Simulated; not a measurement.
**NaBr (singlet): PBE, r2SCAN, PBE0, B3LYP, r2SCANh, wB97M-V, B2PLYP, RPA-PBE over vertical spin and charge gaps, 6-31G**

How well do these functionals follow the top wave-function level for NaBr (singlet) over vertical spin and charge gaps?

Computed with an electronic-structure code, Gaussian basis. Level: 6-31G, all electrons in the functionals, frozen cores in the correlation of double hybrids and RPA.

Plan: PBE, r2SCAN, PBE0, B3LYP, r2SCANh, wB97M-V, B2PLYP, RPA-PBE, at charge 0, singlet; charge 0, triplet; charge 1, doublet (not every functional at every point).

16 further runs of the same task are left out: 7 for a known fault of the program, 4 that didn't finish, 5 set aside as unsound or not needed.

## Step 1: The system

The geometry is a PBE0/def2-TZVP stationary point (not a proven minimum). No spin-orbit coupling is included. The filled d shell of Br may be among the frozen orbitals whatever the setting's name suggests; the logs give the count.

2 atoms, charge 0, spin multiplicity 1.

Atoms are counted from 1 here; the program's logs count them from 0.

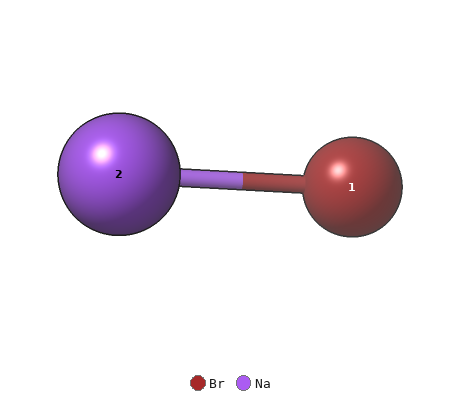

The structure; bromine red, sodium purple; atoms are numbered from 1 in the order of the file.

No dispersion term is added; wB97M-V holds VV10 nonlocal correlation. B3LYP takes the VWN-RPA correlation.

The geometry shown and the zero of energy belong to the point charge 0, singlet. The yardstick, FCI, and other wave-function levels (R restricted, U unrestricted, valence and pair active spaces) come from earlier runs.

## Step 2: PBE, charge 0, singlet

Input file in.yaml:

```yaml
crystal:
  periodic: [false, false, false]
  atoms:
    - {symbol: Br, position_ang: [0.000000, 0.000000, 0.000000]}
    - {symbol: Na, position_ang: [0.000000, 0.000000, 2.506800]}
basis:
  gaussian: {orbitals: 6-31G}
hamiltonian: {xc: {name: PBE}}
output: {orbitals: {seedname: orbitals}}
```

Run with:

```console
dft run in.yaml --threads 1 --pin off --events-out ev --progress --plain --max-ram 2393MiB
```

Log:

```text
Functional definition: PBE
  name "PBE"
  cite "Perdew, Burke & Ernzerhof, Phys. Rev. Lett. 77, 3865 (1996) doi:10.1103/PhysRevLett.77.3865"
  parent pbe
  parameter kappa = 0.804
  parameter beta = 0.06672455060314922
  exchange = pbe_x(kappa = kappa, mu = beta*pi^2/3)
  correlation = pbe_c(beta = beta)
495 factors; their error is unknown
mean field evaluation 1: about -74438.9230 eV, gradient 1.7e1 eV
mean field evaluation 2: about -74429.5335 eV, gradient 5.3e1 eV
mean field evaluation 4: about -74440.3705 eV, gradient 9.5e-1 eV
mean field evaluation 8: about -74440.3359 eV, gradient 9.4e-3 eV
mean field -74440.33585805 eV, -2735.6318853115 hartree, gradient 2.7e-5 eV, S^2 0.000000; 0 other end points of the search recorded, 0 dependent functions left out
reference -74440.33590821 eV, -2735.6318871548 hartree; 23, 23 occupied and 19, 19 virtual orbitals, 495 factors
Total energy: -74440.33590821 eV, -2735.6318871548 hartree
```

Run time: 1.7 s. Hardware: 1 thread of Intel Xeon at 2.50GHz, shared host.

## Step 3: PBE, charge 0, triplet

Changes to in.yaml since step 2:

```diff
@@ -7,2 +7,3 @@
   gaussian: {orbitals: 6-31G}
+magnetization: {spin_polarized: true, initial_magnetization: 2}
 hamiltonian: {xc: {name: PBE}}
```

Same command.

Log:

```text
Functional definition: PBE
  name "PBE"
  cite "Perdew, Burke & Ernzerhof, Phys. Rev. Lett. 77, 3865 (1996) doi:10.1103/PhysRevLett.77.3865"
  parent pbe
  parameter kappa = 0.804
  parameter beta = 0.06672455060314922
  exchange = pbe_x(kappa = kappa, mu = beta*pi^2/3)
  correlation = pbe_c(beta = beta)
495 factors; their error is unknown
mean field evaluation 1: about -74436.3014 eV, gradient 3.4e0 eV
mean field evaluation 2: about -74436.2975 eV, gradient 3.4e0 eV
mean field evaluation 4: about -74436.3300 eV, gradient 1.0e0 eV
mean field evaluation 8: about -74436.2940 eV, gradient 7.2e-2 eV
mean field evaluation 16: about -74436.2940 eV, gradient 6.7e-4 eV
mean field evaluation 32: about -74434.2472 eV, gradient 3.6e0 eV
mean field evaluation 64: about -74434.7589 eV, gradient 3.1e0 eV
mean field -74436.29400425 eV, -2735.4833499238 hartree, gradient 1.3e-5 eV, S^2 2.000141; 9 other end points of the search recorded, 0 dependent functions left out
reference -74436.29404545 eV, -2735.4833514380 hartree; 24, 22 occupied and 18, 20 virtual orbitals, 495 factors
Total energy: -74436.29404545 eV, -2735.4833514380 hartree
```

It took 9.1 s on 1 thread of Intel Xeon at 2.50GHz, shared host.

From the report: ⟨S²⟩ of the determinant 2.000 (pure triplet: 2.00).

From charge 0, singlet: +390.0 kJ/mol.

## Step 4: PBE, charge 1, doublet

Changes to in.yaml since step 3:

```diff
@@ -7,3 +7,4 @@
   gaussian: {orbitals: 6-31G}
-magnetization: {spin_polarized: true, initial_magnetization: 2}
+total_charge: 1
+magnetization: {spin_polarized: true, initial_magnetization: 1}
 hamiltonian: {xc: {name: PBE}}
```

The command is unchanged.

Log:

```text
Functional definition: PBE
  name "PBE"
  cite "Perdew, Burke & Ernzerhof, Phys. Rev. Lett. 77, 3865 (1996) doi:10.1103/PhysRevLett.77.3865"
  parent pbe
  parameter kappa = 0.804
  parameter beta = 0.06672455060314922
  exchange = pbe_x(kappa = kappa, mu = beta*pi^2/3)
  correlation = pbe_c(beta = beta)
495 factors; their error is unknown
mean field evaluation 1: about -74429.4693 eV, gradient 1.8e1 eV
mean field evaluation 2: about -74429.7469 eV, gradient 2.2e1 eV
mean field evaluation 4: about -74431.5026 eV, gradient 2.8e0 eV
mean field evaluation 8: about -74431.5283 eV, gradient 3.8e-2 eV
mean field evaluation 16: about -74431.4892 eV, gradient 1.3e-4 eV
mean field evaluation 32: about -74431.4892 eV, gradient 2.5e-5 eV
mean field evaluation 64: about -74431.1712 eV, gradient 3.5e0 eV
mean field -74431.48917860 eV, -2735.3067758383 hartree, gradient 2.6e-5 eV, S^2 0.750292; 7 other end points of the search recorded, 0 dependent functions left out
reference -74431.48923429 eV, -2735.3067778846 hartree; 23, 22 occupied and 19, 20 virtual orbitals, 495 factors
Total energy: -74431.48923429 eV, -2735.3067778846 hartree
```

Run time: 11 s. Hardware: 1 thread of Intel Xeon at 2.50GHz, shared host.

From the report: ⟨S²⟩ of the determinant 0.750 (pure doublet: 0.75).

From charge 0, singlet: +853.6 kJ/mol.

## Step 5: r2SCAN, charge 0, singlet

Input file in.yaml:

```yaml
crystal:
  periodic: [false, false, false]
  atoms:
    - {symbol: Br, position_ang: [0.000000, 0.000000, 0.000000]}
    - {symbol: Na, position_ang: [0.000000, 0.000000, 2.506800]}
basis:
  gaussian: {orbitals: 6-31G}
hamiltonian: {xc: {name: r2SCAN}}
output: {forces: true}
```

Launched as before.

Log, cut to the lines that bear on the results:

```text
Functional definition: r2SCAN
  name "r2SCAN"
  cite "Furness, Kaplan, Ning, Perdew & Sun, J. Phys. Chem. Lett. 11, 8208 (2020) doi:10.1021/acs.jpclett.0c02405"
  cite "Furness, Kaplan, Ning, Perdew & Sun, J. Phys. Chem. Lett. 11, 9248 (2020) doi:10.1021/acs.jpclett.0c03077"
  parent r2scan
[...]
495 factors; their error is unknown
[...]
mean field -74452.57130517 eV, -2736.0815296994 hartree, gradient 1.5e-5 eV, S^2 0.000000; 0 other end points of the search recorded, 0 dependent functions left out
[...]
reference -74452.57132555 eV, -2736.0815304484 hartree; 23, 23 occupied and 19, 19 virtual orbitals, 495 factors
Total energy: -74452.57132555 eV, -2736.0815304484 hartree
Atom 0 at     0.000000     0.000000     0.000000 Å, force     0.000000    -0.000000    -0.354781 eV/Å
Atom 1 at     0.000000     0.000000     2.506800 Å, force     0.000000     0.000000     0.354781 eV/Å
Dipole moment:     0.000000     0.000000     1.991256 e Å
```

It took 4.7 s on 1 thread of Intel Xeon at 2.50GHz, shared host.

## Step 6: r2SCAN, charge 0, triplet

Changes to in.yaml since step 5:

```diff
@@ -7,2 +7,3 @@
   gaussian: {orbitals: 6-31G}
+magnetization: {spin_polarized: true, initial_magnetization: 2}
 hamiltonian: {xc: {name: r2SCAN}}
```

The command is unchanged.

Log, cut to the lines that bear on the results:

```text
Functional definition: r2SCAN
  name "r2SCAN"
  cite "Furness, Kaplan, Ning, Perdew & Sun, J. Phys. Chem. Lett. 11, 8208 (2020) doi:10.1021/acs.jpclett.0c02405"
  cite "Furness, Kaplan, Ning, Perdew & Sun, J. Phys. Chem. Lett. 11, 9248 (2020) doi:10.1021/acs.jpclett.0c03077"
  parent r2scan
[...]
495 factors; their error is unknown
[...]
mean field -74448.37286522 eV, -2735.9272398773 hartree, gradient 1.9e-5 eV, S^2 2.000373; 6 other end points of the search recorded, 0 dependent functions left out
[...]
reference -74448.37289511 eV, -2735.9272409757 hartree; 24, 22 occupied and 18, 20 virtual orbitals, 495 factors
Total energy: -74448.37289511 eV, -2735.9272409757 hartree
Atom 0 at     0.000000     0.000000     0.000000 Å, force     0.000000     0.000000    -1.839521 eV/Å
Atom 1 at     0.000000     0.000000     2.506800 Å, force     0.000000    -0.000000     1.839521 eV/Å
Dipole moment:     0.000000    -0.000000    -0.543932 e Å
```

It took 17 s on 1 thread of Intel Xeon at 2.50GHz, shared host.

From the report: ⟨S²⟩ of the determinant 2.000 (pure triplet: 2.00).

From charge 0, singlet: +405.1 kJ/mol.

## Step 7: r2SCAN, charge 1, doublet

Changes to in.yaml since step 6:

```diff
@@ -7,3 +7,4 @@
   gaussian: {orbitals: 6-31G}
-magnetization: {spin_polarized: true, initial_magnetization: 2}
+total_charge: 1
+magnetization: {spin_polarized: true, initial_magnetization: 1}
 hamiltonian: {xc: {name: r2SCAN}}
```

Launched as before.

Log, cut to the lines that bear on the results:

```text
Functional definition: r2SCAN
  name "r2SCAN"
  cite "Furness, Kaplan, Ning, Perdew & Sun, J. Phys. Chem. Lett. 11, 8208 (2020) doi:10.1021/acs.jpclett.0c02405"
  cite "Furness, Kaplan, Ning, Perdew & Sun, J. Phys. Chem. Lett. 11, 9248 (2020) doi:10.1021/acs.jpclett.0c03077"
  parent r2scan
[...]
495 factors; their error is unknown
[...]
mean field -74443.71417603 eV, -2735.7560362071 hartree, gradient 8.4e-6 eV, S^2 0.750448; 8 other end points of the search recorded, 0 dependent functions left out
[...]
reference -74443.71419665 eV, -2735.7560369653 hartree; 23, 22 occupied and 19, 20 virtual orbitals, 495 factors
Total energy: -74443.71419665 eV, -2735.7560369653 hartree
Atom 0 at     0.000000     0.000000     0.000000 Å, force    -0.000000     0.000000    -1.673468 eV/Å
Atom 1 at     0.000000     0.000000     2.506800 Å, force     0.000000     0.000000     1.673468 eV/Å
Dipole moment:     0.000000    -0.000000     1.722732 e Å
```

Run time: 16 s. Hardware: 1 thread of Intel Xeon at 2.50GHz, shared host.

From the report: ⟨S²⟩ of the determinant 0.750 (pure doublet: 0.75).

From charge 0, singlet: +854.6 kJ/mol.

## Step 8: PBE0, charge 0, singlet

Input file in.yaml:

```yaml
crystal:
  periodic: [false, false, false]
  atoms:
    - {symbol: Br, position_ang: [0.000000, 0.000000, 0.000000]}
    - {symbol: Na, position_ang: [0.000000, 0.000000, 2.506800]}
basis:
  gaussian: {orbitals: 6-31G}
hamiltonian: {xc: {name: PBE0}}
output: {forces: true, orbitals: {seedname: orbitals}}
```

Launched as before.

Log, cut to the lines that bear on the results:

```text
Functional definition: PBE0
  name "PBE0"
  cite "Adamo & Barone, J. Chem. Phys. 110, 6158 (1999) doi:10.1063/1.478522"
  cite "Perdew, Burke & Ernzerhof, Phys. Rev. Lett. 77, 3865 (1996) doi:10.1103/PhysRevLett.77.3865"
  parent pbe
[...]
394 factors; integrals over basis functions are off by at most 4.0e-4 eV
[...]
mean field -74443.33474593 eV, -2735.7420924083 hartree, gradient 3.5e-5 eV, S^2 0.000000; 0 other end points of the search recorded, 0 dependent functions left out
[...]
reference -74443.33478687 eV, -2735.7420939127 hartree; 23, 23 occupied and 19, 19 virtual orbitals, 394 factors
Total energy: -74443.33478687 eV, -2735.7420939127 hartree
Atom 0 at     0.000000     0.000000     0.000000 Å, force    -0.000000    -0.000000    -0.326071 eV/Å
Atom 1 at     0.000000     0.000000     2.506800 Å, force     0.000000     0.000000     0.326071 eV/Å
Dipole moment:     0.000000     0.000000     1.974073 e Å
```

Run time: 3.8 s. Hardware: 1 thread of Intel Xeon at 2.50GHz, shared host.

## Step 9: PBE0, charge 0, triplet

Changes to in.yaml since step 8:

```diff
@@ -7,2 +7,3 @@
   gaussian: {orbitals: 6-31G}
+magnetization: {spin_polarized: true, initial_magnetization: 2}
 hamiltonian: {xc: {name: PBE0}}
```

Same command.

Log, cut to the lines that bear on the results:

```text
Functional definition: PBE0
  name "PBE0"
  cite "Adamo & Barone, J. Chem. Phys. 110, 6158 (1999) doi:10.1063/1.478522"
  cite "Perdew, Burke & Ernzerhof, Phys. Rev. Lett. 77, 3865 (1996) doi:10.1103/PhysRevLett.77.3865"
  parent pbe
[...]
394 factors; integrals over basis functions are off by at most 4.0e-4 eV
[...]
mean field -74439.27773707 eV, -2735.5930000826 hartree, gradient 3.3e-6 eV, S^2 2.000224; 1 other end points of the search recorded, 0 dependent functions left out
[...]
reference -74439.27776801 eV, -2735.5930012196 hartree; 24, 22 occupied and 18, 20 virtual orbitals, 394 factors
Total energy: -74439.27776801 eV, -2735.5930012196 hartree
Atom 0 at     0.000000     0.000000     0.000000 Å, force    -0.000000    -0.000000    -1.842716 eV/Å
Atom 1 at     0.000000     0.000000     2.506800 Å, force     0.000000     0.000000     1.842716 eV/Å
Dipole moment:     0.000000    -0.000000    -0.518476 e Å
```

Wall time 8.5 s (1 thread of Intel Xeon at 2.50GHz, shared host).

From the report: ⟨S²⟩ of the determinant 2.000 (pure triplet: 2.00).

From charge 0, singlet: +391.4 kJ/mol.

## Step 10: PBE0, charge 1, doublet

Changes to in.yaml since step 9:

```diff
@@ -7,3 +7,4 @@
   gaussian: {orbitals: 6-31G}
-magnetization: {spin_polarized: true, initial_magnetization: 2}
+total_charge: 1
+magnetization: {spin_polarized: true, initial_magnetization: 1}
 hamiltonian: {xc: {name: PBE0}}
```

Launched as before.

Log, cut to the lines that bear on the results:

```text
Functional definition: PBE0
  name "PBE0"
  cite "Adamo & Barone, J. Chem. Phys. 110, 6158 (1999) doi:10.1063/1.478522"
  cite "Perdew, Burke & Ernzerhof, Phys. Rev. Lett. 77, 3865 (1996) doi:10.1103/PhysRevLett.77.3865"
  parent pbe
[...]
394 factors; integrals over basis functions are off by at most 4.0e-4 eV
[...]
mean field -74434.51920031 eV, -2735.4181270821 hartree, gradient 4.0e-6 eV, S^2 0.750348; 1 other end points of the search recorded, 0 dependent functions left out
[...]
reference -74434.51923944 eV, -2735.4181285201 hartree; 23, 22 occupied and 19, 20 virtual orbitals, 394 factors
Total energy: -74434.51923944 eV, -2735.4181285201 hartree
Atom 0 at     0.000000     0.000000     0.000000 Å, force    -0.000000    -0.000000    -1.642701 eV/Å
Atom 1 at     0.000000     0.000000     2.506800 Å, force     0.000000     0.000000     1.642701 eV/Å
Dipole moment:     0.000000    -0.000000     1.708898 e Å
```

Run time: 6.5 s. Hardware: 1 thread of Intel Xeon at 2.50GHz, shared host.

From the report: ⟨S²⟩ of the determinant 0.750 (pure doublet: 0.75).

From charge 0, singlet: +850.6 kJ/mol.

Orbitals, density, ELF and potential are computed afterwards from the orbital file.

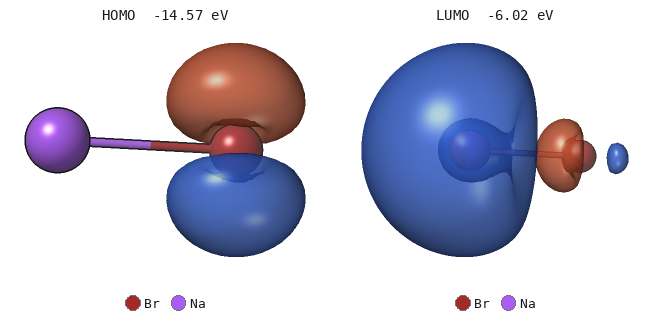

PBE0/6-31G orbitals (alpha spin) near the gap, drawn at the value that encloses 70 % of each; the two colours are the two signs.

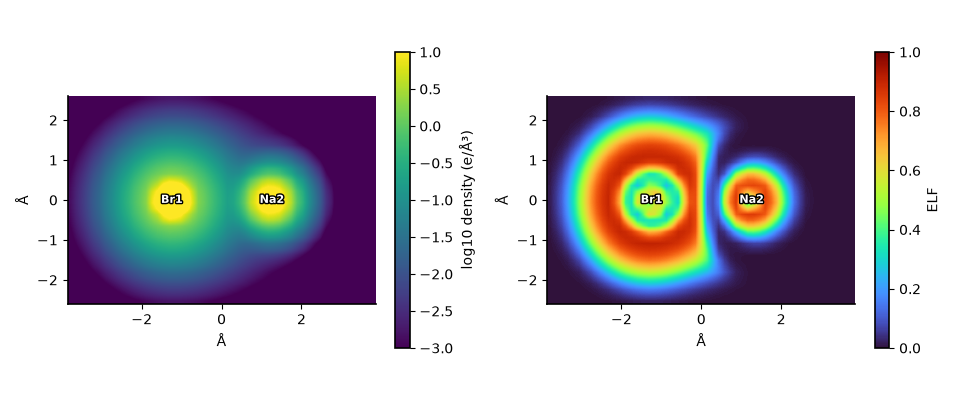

Density (left) and ELF (right) in a plane through or near 2 of the atoms.

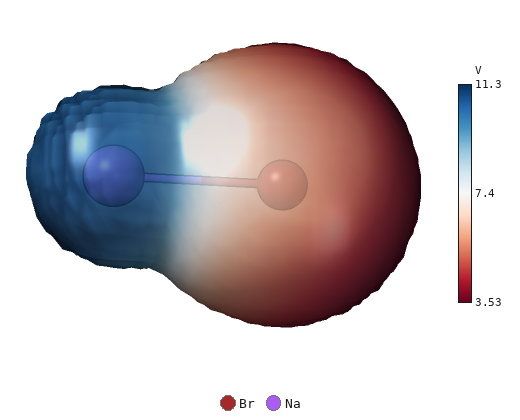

The potential that a unit positive charge feels on the 0.002 e/bohr³ surface, from 3.53 V near Br1 to 11.27 V near Na2.

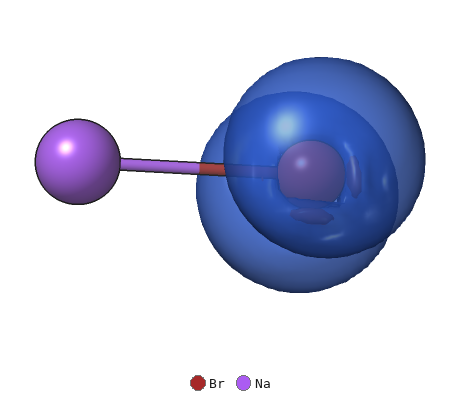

Spin density at ±0.03 e/Å³ (alpha excess blue, beta excess red).

## Step 11: B3LYP, charge 0, singlet

Input file in.yaml:

```yaml
crystal:
  periodic: [false, false, false]
  atoms:
    - {symbol: Br, position_ang: [0.000000, 0.000000, 0.000000]}
    - {symbol: Na, position_ang: [0.000000, 0.000000, 2.506800]}
basis:
  gaussian: {orbitals: 6-31G}
hamiltonian: {xc: {name: B3LYP}}
```

Same command.

Log, cut to the lines that bear on the results:

```text
Functional definition: B3LYP
  name "B3LYP"
  cite "Stephens, Devlin, Chabalowski & Frisch, J. Phys. Chem. 98, 11623 (1994) doi:10.1021/j100096a001"
  cite "Becke, Phys. Rev. A 38, 3098 (1988) doi:10.1103/PhysRevA.38.3098"
  cite "Lee, Yang & Parr, Phys. Rev. B 37, 785 (1988) doi:10.1103/PhysRevB.37.785"
  cite "Vosko, Wilk & Nusair, Can. J. Phys. 58, 1200 (1980) doi:10.1139/p80-159"
[...]
394 factors; integrals over basis functions are off by at most 4.0e-4 eV
[...]
mean field -74455.32503870 eV, -2736.1827275402 hartree, gradient 4.4e-5 eV, S^2 0.000000; 0 other end points of the search recorded, 0 dependent functions left out
reference -74455.32525413 eV, -2736.1827354573 hartree; 23, 23 occupied and 19, 19 virtual orbitals, 394 factors
Total energy: -74455.32525413 eV, -2736.1827354573 hartree
```

Run time: 2.3 s. Hardware: 1 thread of Intel Xeon at 2.50GHz, shared host.

## Step 12: B3LYP, charge 0, triplet

Changes to in.yaml since step 11:

```diff
@@ -7,2 +7,3 @@
   gaussian: {orbitals: 6-31G}
+magnetization: {spin_polarized: true, initial_magnetization: 2}
 hamiltonian: {xc: {name: B3LYP}}
```

Same command.

Log, cut to the lines that bear on the results:

```text
Functional definition: B3LYP
  name "B3LYP"
  cite "Stephens, Devlin, Chabalowski & Frisch, J. Phys. Chem. 98, 11623 (1994) doi:10.1021/j100096a001"
  cite "Becke, Phys. Rev. A 38, 3098 (1988) doi:10.1103/PhysRevA.38.3098"
  cite "Lee, Yang & Parr, Phys. Rev. B 37, 785 (1988) doi:10.1103/PhysRevB.37.785"
  cite "Vosko, Wilk & Nusair, Can. J. Phys. 58, 1200 (1980) doi:10.1139/p80-159"
[...]
394 factors; integrals over basis functions are off by at most 4.0e-4 eV
[...]
mean field -74451.28610300 eV, -2736.0342993912 hartree, gradient 1.2e-5 eV, S^2 2.000284; 1 other end points of the search recorded, 0 dependent functions left out
reference -74451.28628092 eV, -2736.0343059293 hartree; 24, 22 occupied and 18, 20 virtual orbitals, 394 factors
Total energy: -74451.28628092 eV, -2736.0343059293 hartree
```

Run time: 4.1 s. Hardware: 1 thread of Intel Xeon at 2.50GHz, shared host.

From the report: ⟨S²⟩ of the determinant 2.000 (pure triplet: 2.00).

From charge 0, singlet: +389.7 kJ/mol.

## Step 13: B3LYP, charge 1, doublet

Changes to in.yaml since step 12:

```diff
@@ -7,3 +7,4 @@
   gaussian: {orbitals: 6-31G}
-magnetization: {spin_polarized: true, initial_magnetization: 2}
+total_charge: 1
+magnetization: {spin_polarized: true, initial_magnetization: 1}
 hamiltonian: {xc: {name: B3LYP}}
```

Same command.

Log, cut to the lines that bear on the results:

```text
Functional definition: B3LYP
  name "B3LYP"
  cite "Stephens, Devlin, Chabalowski & Frisch, J. Phys. Chem. 98, 11623 (1994) doi:10.1021/j100096a001"
  cite "Becke, Phys. Rev. A 38, 3098 (1988) doi:10.1103/PhysRevA.38.3098"
  cite "Lee, Yang & Parr, Phys. Rev. B 37, 785 (1988) doi:10.1103/PhysRevB.37.785"
  cite "Vosko, Wilk & Nusair, Can. J. Phys. 58, 1200 (1980) doi:10.1139/p80-159"
[...]
394 factors; integrals over basis functions are off by at most 4.0e-4 eV
[...]
mean field -74446.45303083 eV, -2735.8566872649 hartree, gradient 8.1e-6 eV, S^2 0.750371; 1 other end points of the search recorded, 0 dependent functions left out
reference -74446.45326728 eV, -2735.8566959541 hartree; 23, 22 occupied and 19, 20 virtual orbitals, 394 factors
Total energy: -74446.45326728 eV, -2735.8566959541 hartree
```

Run time: 3.5 s. Hardware: 1 thread of Intel Xeon at 2.50GHz, shared host.

From the report: ⟨S²⟩ of the determinant 0.750 (pure doublet: 0.75).

From charge 0, singlet: +856.0 kJ/mol.

## Step 14: r2SCANh, charge 0, singlet

Changes to in.yaml since step 13:

```diff
@@ -7,4 +7,2 @@
   gaussian: {orbitals: 6-31G}
-total_charge: 1
-magnetization: {spin_polarized: true, initial_magnetization: 1}
-hamiltonian: {xc: {name: B3LYP}}
+hamiltonian: {xc: {name: r2SCANh}}
```

The command is unchanged.

Log, cut to the lines that bear on the results:

```text
Functional definition: r2SCANh
  name "r2SCANh"
  cite "Bursch, Neugebauer, Ehlert & Grimme, J. Chem. Phys. 156, 134105 (2022) doi:10.1063/5.0086040"
  cite "Furness, Kaplan, Ning, Perdew & Sun, J. Phys. Chem. Lett. 11, 8208 (2020) doi:10.1021/acs.jpclett.0c02405"
  cite "Furness, Kaplan, Ning, Perdew & Sun, J. Phys. Chem. Lett. 11, 9248 (2020) doi:10.1021/acs.jpclett.0c03077"
  parent r2scan
[...]
394 factors; integrals over basis functions are off by at most 4.0e-4 eV
[...]
mean field -74452.57869310 eV, -2736.0818012012 hartree, gradient 5.1e-6 eV, S^2 0.000000; 0 other end points of the search recorded, 0 dependent functions left out
reference -74452.57871239 eV, -2736.0818019098 hartree; 23, 23 occupied and 19, 19 virtual orbitals, 394 factors
Total energy: -74452.57871239 eV, -2736.0818019098 hartree
```

Wall time 4.4 s (1 thread of Intel Xeon at 2.50GHz, shared host).

## Step 15: r2SCANh, charge 1, doublet

Changes to in.yaml since step 14:

```diff
@@ -7,2 +7,4 @@
   gaussian: {orbitals: 6-31G}
+total_charge: 1
+magnetization: {spin_polarized: true, initial_magnetization: 1}
 hamiltonian: {xc: {name: r2SCANh}}
```

Launched as before.

Log, cut to the lines that bear on the results:

```text
Functional definition: r2SCANh
  name "r2SCANh"
  cite "Bursch, Neugebauer, Ehlert & Grimme, J. Chem. Phys. 156, 134105 (2022) doi:10.1063/5.0086040"
  cite "Furness, Kaplan, Ning, Perdew & Sun, J. Phys. Chem. Lett. 11, 8208 (2020) doi:10.1021/acs.jpclett.0c02405"
  cite "Furness, Kaplan, Ning, Perdew & Sun, J. Phys. Chem. Lett. 11, 9248 (2020) doi:10.1021/acs.jpclett.0c03077"
  parent r2scan
[...]
394 factors; integrals over basis functions are off by at most 4.0e-4 eV
[...]
mean field -74443.73486578 eV, -2735.7567965417 hartree, gradient 7.6e-6 eV, S^2 0.750466; 2 other end points of the search recorded, 0 dependent functions left out
reference -74443.73488461 eV, -2735.7567972336 hartree; 23, 22 occupied and 19, 20 virtual orbitals, 394 factors
Total energy: -74443.73488461 eV, -2735.7567972336 hartree
```

It took 9 s on 1 thread of Intel Xeon at 2.50GHz, shared host.

From the report: ⟨S²⟩ of the determinant 0.750 (pure doublet: 0.75).

From charge 0, singlet: +853.3 kJ/mol.

(Continued in part 2 of 2.)
